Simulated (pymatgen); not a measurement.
# C₂H₃N seen with X-rays and with neutrons

C₂H₃N, orthorhombic, space group Cmc2₁ (No. 36); a = 6.187 Å, b = 5.282 Å and c = 7.887 Å. The two patterns below are simulations from the same structure, for X-rays of 0.4592 Å and neutrons of 1.5402 Å (without magnetic scattering). The axis d doesn’t depend on the wavelength, so lines of the same planes stand at the same place.

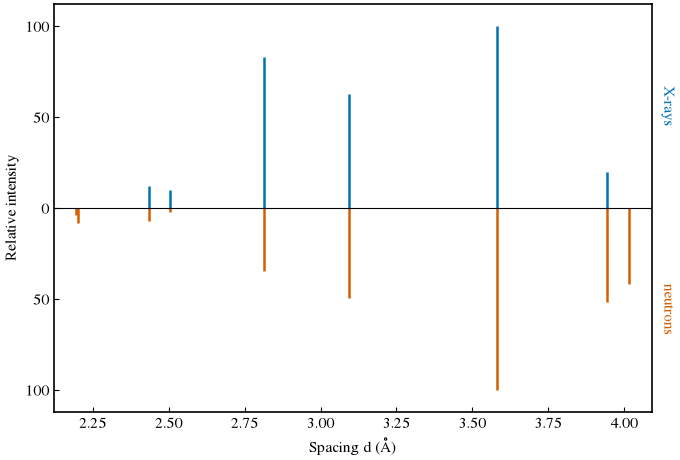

(111), at d = 3.580 Å, is the strongest line with both in the range shown. (002) goes from 20 % with X-rays to 52 % with neutrons. (112) goes from 83 % with X-rays to 35 % with neutrons. X-rays scatter from electrons, so N with 7 of them outweighs H with 1, and the atoms' scattering falls off towards small d. Neutrons scatter from nuclei, without such a fall-off, and with scattering lengths that have nothing to do with the number of electrons: 9.4 fm for N, 6.6 fm for C and −3.7 fm for H. The negative sign of H means a phase opposite to that of the other nuclei. The X-ray pattern was computed with B factors of 1.4 to 1.9 Å², the neutron pattern with the atoms at rest. Both patterns are scaled to their strongest line in the range shown; lines under about 2 % are missing.

Measured cost of the runs behind these results (pymatgen, H3C2N), all on 1 thread of Arm Neoverse V1, shared host:

| run | wall time |
| --- | --- |
| X-ray powder pattern | 1.5 s |
| neutron powder pattern | 1.5 s |
